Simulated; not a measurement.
**Run report: CH₉FSi₂, single-point calculation**

CH₉FSi₂, computed with RKS PBE0-D4/def2-TZVPP.

The geometry is the product side of a reaction. The reaction was set up to form Si1–Si7 and F2–H6 and to break Si1–F2 and H6–Si7 (atoms counted from 1 in the order of the input); sticks are drawn by distance alone. The geometry comes from this level: PBE0-D4/def2-TZVP.

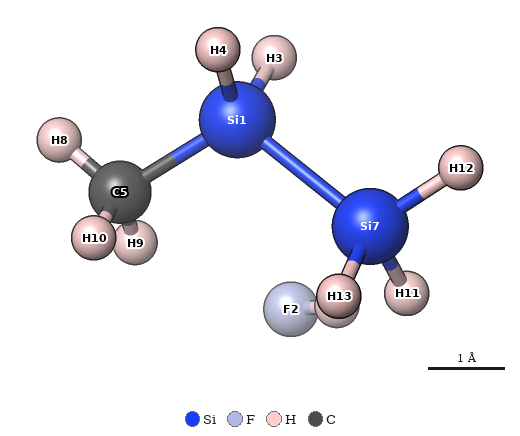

The input geometry (ball-and-stick view, seen at a tilt; atoms are numbered from 1 in the order of the input). Bond lengths as drawn: C–H 1.09 Å, C–Si 1.87 Å, F–H 0.93 Å, H–Si 1.49 to 1.50 Å and Si–Si 2.34 Å.

### Summary

| quantity | value |
| --- | --- |
| outcome | converged |
| total energy | −19647.6927 eV |
| mean-field energy | −19647.4860 eV |
| dispersion energy | −0.2067 eV |
| SCF solution under orbital rotations | stable |
| HOMO | −8.34 eV |
| LUMO | −0.08 eV |
| hardware | 8 threads of AMD EPYC, 31 GiB of memory available, shared host |
| wall time | 0.8 s (CPU time 5.1 s) |
| peak memory | 0.71 GiB |

### Input
```yaml
crystal:
  periodic: [false, false, false]
  atoms:
    - {symbol: Si, position_ang: [-0.955042, 0.325702, 0.563377]}
    - {symbol: F, position_ang: [1.021693, -2.367019, -0.886036]}
    - {symbol: H, position_ang: [-1.969817, -0.729393, 0.293101]}
    - {symbol: H, position_ang: [-1.670554, 1.518259, 1.099932]}
    - {symbol: C, position_ang: [0.347575, -0.272540, 1.766125]}
    - {symbol: H, position_ang: [0.866970, -1.631399, -1.431328]}
    - {symbol: Si, position_ang: [-0.036581, 0.985568, -1.490703]}
    - {symbol: H, position_ang: [-0.113648, -0.541891, 2.719001]}
    - {symbol: H, position_ang: [0.855921, -1.152128, 1.366880]}
    - {symbol: H, position_ang: [1.090350, 0.505464, 1.954645]}
    - {symbol: H, position_ang: [0.579942, -0.167675, -2.229457]}
    - {symbol: H, position_ang: [-1.067929, 1.541264, -2.405981]}
    - {symbol: H, position_ang: [1.051219, 1.985688, -1.319557]}
basis:
  gaussian: {orbitals: def2-TZVPP}
hamiltonian: {xc: pbe0, dispersion: d4}
output: {orbitals: {seedname: orbitals}}
```

Launch command:
```bash
dft run in.yaml --threads 8 --pin off --events-out ev --progress --plain --max-ram 19148MiB
```

### Log
```
Functional definition: PBE0
  name "PBE0"
  cite "Adamo & Barone, J. Chem. Phys. 110, 6158 (1999) doi:10.1063/1.478522"
  cite "Perdew, Burke & Ernzerhof, Phys. Rev. Lett. 77, 3865 (1996) doi:10.1103/PhysRevLett.77.3865"
  parent pbe
  parameter a = 0.25
  parameter kappa = 0.804
  parameter beta = 0.06672455060314922
  exchange = (1 - a)*pbe_x(kappa = kappa, mu = beta*pi^2/3) + a*exact_x
  correlation = pbe_c(beta = beta)
1449 factors; their error is unknown
mean field evaluation 1: about -19641.3252 eV, gradient 5.5e1 eV
mean field evaluation 2: about -19638.0470 eV, gradient 6.7e1 eV
mean field evaluation 4: about -19647.4335 eV, gradient 2.7e0 eV
mean field evaluation 8: about -19647.4457 eV, gradient 1.5e-2 eV
mean field -19647.48598722 eV, -722.0317924859 hartree, gradient 7.1e-5 eV, S^2 0.000000; 0 other end points of the search recorded, 0 dependent functions left out
reference -19647.48602250 eV, -722.0317937825 hartree; 26, 26 occupied and 246, 246 virtual orbitals, 1449 factors
Total energy: -19647.69269010 eV, -722.0393886768 hartree
```

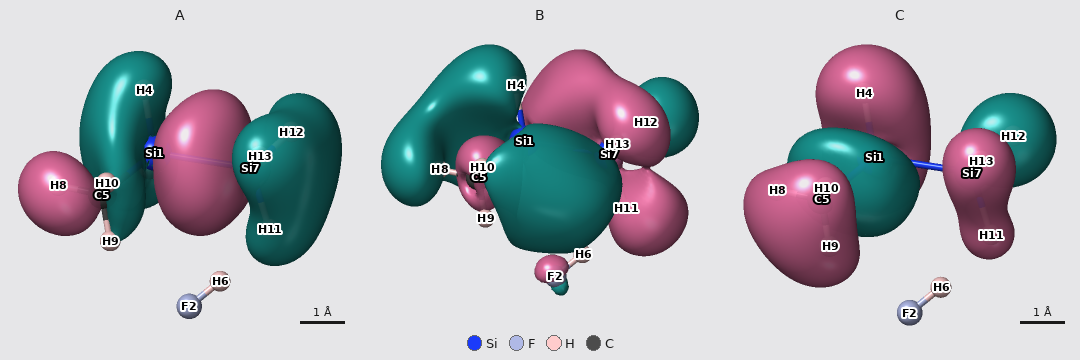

Three frontier orbitals at ±0.05 Å⁻³ᐟ² (teal and pink are the two phases). C is the HOMO−1 (−9.34 eV). By Hirshfeld shares it lies mainly on C5 (35 %) and Si1 (25 %). A is the HOMO (−8.34 eV). By Hirshfeld shares it lies mainly on Si7 (35 %) and Si1 (35 %). B is the LUMO (−0.08 eV). By Hirshfeld shares it lies mainly on Si7 (30 %) and Si1 (25 %). The HOMO–LUMO gap is 8.26 eV between the orbital energies.

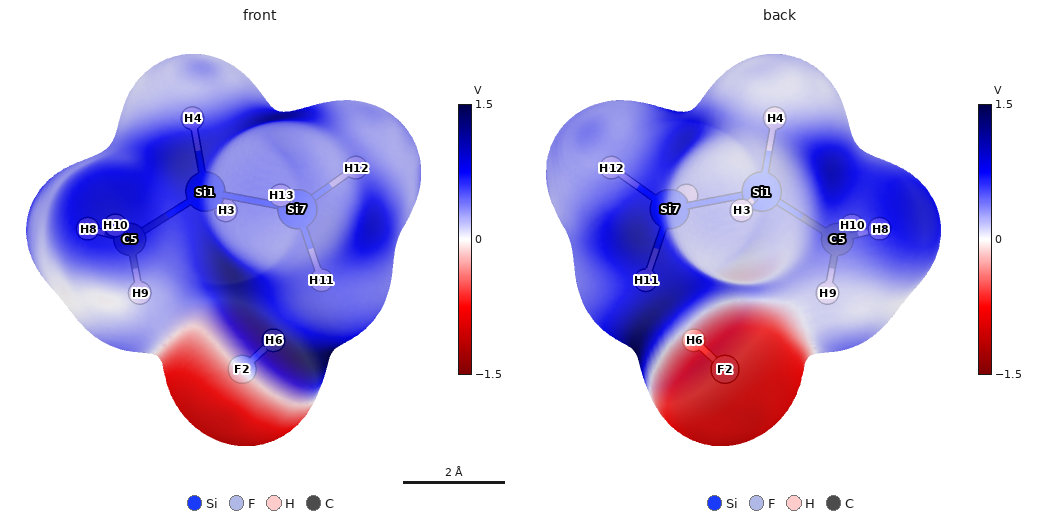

The molecular electrostatic potential painted on the density surface at 0.002 e/bohr³, seen at a tilt and from behind; the colour scale runs from red (negative) to blue (positive). A positive charge is drawn to the negative regions and a negative charge to the positive ones.

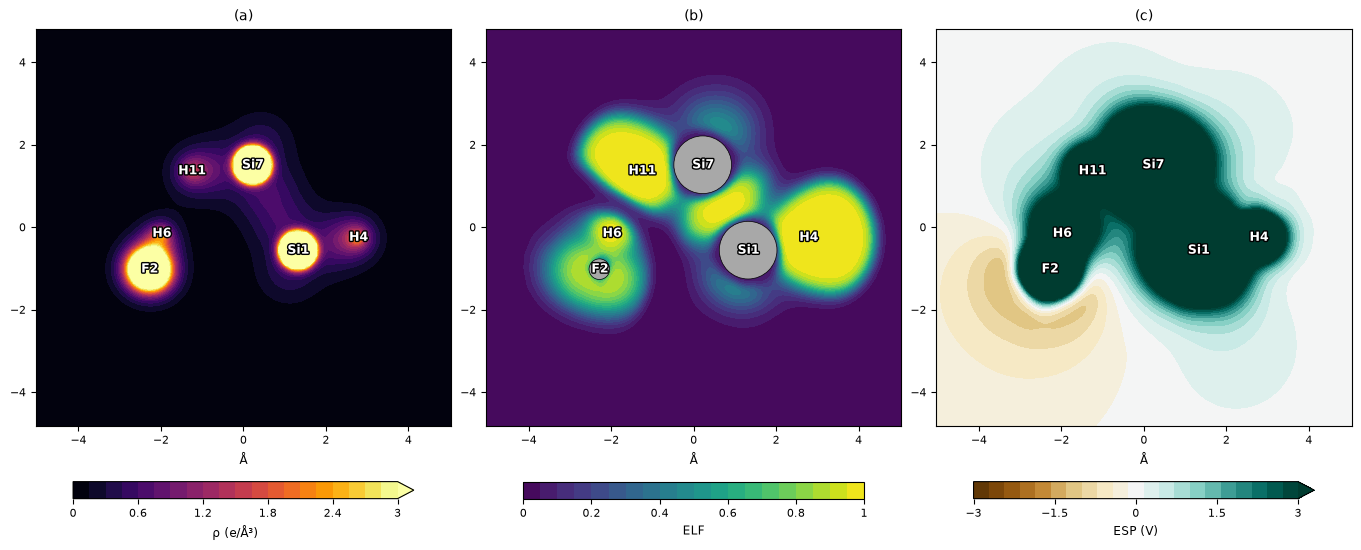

(a) total electron density; (b) electron localisation function; (c) molecular electrostatic potential on the plane of atoms H4, Si1 and Si7. Grey discs, where drawn, cover atomic cores. The section cuts through Si, F and H sites. Si–H (1.49 Å): ρ at the midpoint is about 0.79 e/Å³; the ELF climbs to about 1 towards the hydrogen.

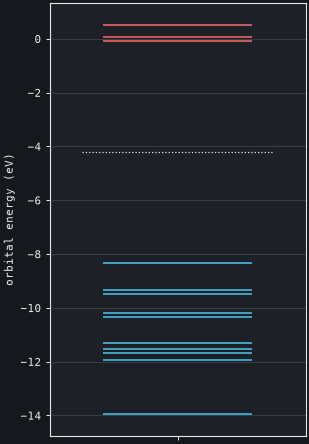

Orbital energies near the frontier; the dotted line parts filled from empty levels, and levels within 0.02 eV of each other stand side by side. Highest filled −8.34 eV, lowest empty −0.08 eV, 8.26 eV apart.
